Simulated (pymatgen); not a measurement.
# EuAs₃ in two crystal structures

EuAs₃ is shown here in two structures: triclinic P1̄ with a = 5.884 Å, b = 6.004 Å, c = 6.072 Å, α = 79.2°, β = 71.1° and γ = 75.5°, and monoclinic C2/m with a = 9.393 Å, b = 7.640 Å, c = 5.763 Å and β = 112.1°; both cells were computed by DFT. Both patterns are computed, not measured: kinematic X-ray intensities for Cu Kα radiation (1.5418 Å) from 0° to 40°, with the atoms at rest and neutral spherical atoms. Lines under 1 % of the strongest are left out.

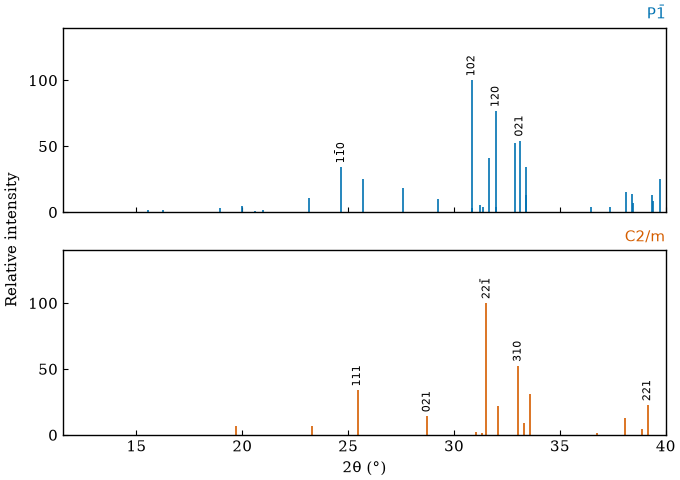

A line at 24.64° (34 %) points to P1̄: C2/m has none within 0.6° of it. The P1̄ form takes 24.4 Å³ an atom, the C2/m form 23.9 Å³. The simulation doesn't tell which of the two is stable.

Measured cost of the runs behind these results (pymatgen, X-ray powder pattern, EuAs3): 2 runs, 1.3 s each, on 1 thread of Arm Neoverse V2, shared host.
